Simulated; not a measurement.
# How the 5p states of In change at the (110) surface

A free-standing slab of In with (110) faces, 6 atomic layers thick. Computed with PBE (a plane-wave cutoff of 420 eV and 16 × 16 × 1 k-points). Curves are smoothed (Gaussian, σ = 0.15 eV).

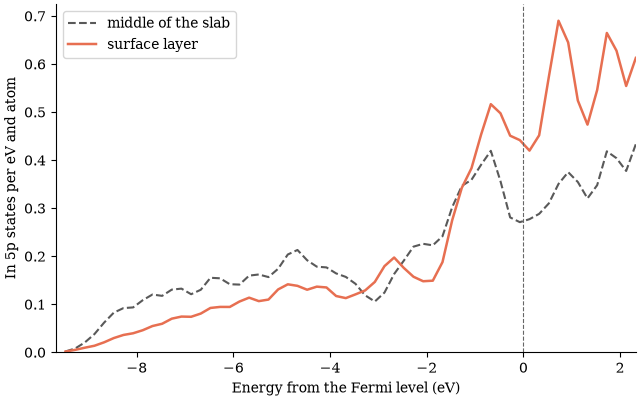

In the range drawn the filled In 5p states of a surface atom lie at −2.72 eV on average, those of an atom in the middle of the slab at −3.49 eV. At the Fermi level the surface atom has 0.43 In 5p states per eV, the inner one 0.27.

The run has no spin–orbit coupling, which matters for In. So thin a slab has no true bulk in its middle.

Measured cost: 49 s on 2 threads of Arm Neoverse V1, shared host (SCF, states at listed k-points, fields at the nuclei and DOS, PBE, In, 6 atoms, k-mesh 16×16×1, cutoff 420 eV).
